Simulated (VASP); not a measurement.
# The band structure of PbO, by element

PbO (space group Pbcm, No. 57); a = 5.797 Å, b = 5.402 Å and c = 4.679 Å. Calculated in VASP with the LDA functional (4 × 5 × 5 k-points). The size of the dots shows how much of each state lies on each element, as shares of the weight projected on atoms.

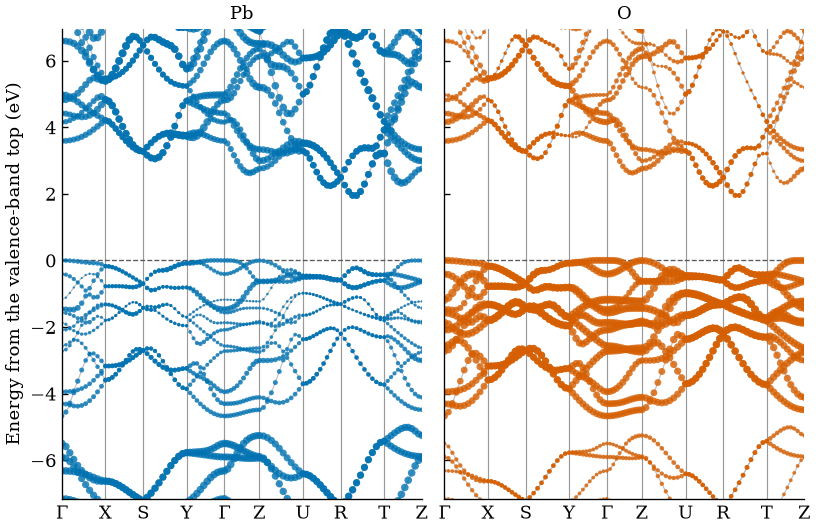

At the valence-band top, between Γ and Y (about 27 % of the way from Γ), 69 % of the weight lies on O and 31 % on Pb. At the conduction-band bottom, between R and T (about 36 % of the way from R), 67 % of the weight lies on Pb and 33 % on O. On the lines shown, the highest filled state is between Γ and Y (about 27 % of the way from Γ), the lowest empty one between R and T (about 36 % of the way from R). The gap between them is 1.95 eV and indirect; the smallest vertical gap is 2.17 eV, between R and T (about 36 % of the way from R). Another maximum, between Z and T (about 18 % of the way from Z), lies only 5 meV lower. LDA as a rule gives too small a gap, so the measured one is probably larger. Spin–orbit coupling is left out; with Pb in the crystal it would split and shift some of these bands, gaps included.

Cost of the run (VASP, SCF and bands, LDA, PbO, 8 atoms, k-mesh 4×5×5, cutoff 520 eV): 60 s of wall time on 8 MPI ranks of Intel Xeon 6975P-C (Granite Rapids), shared host.
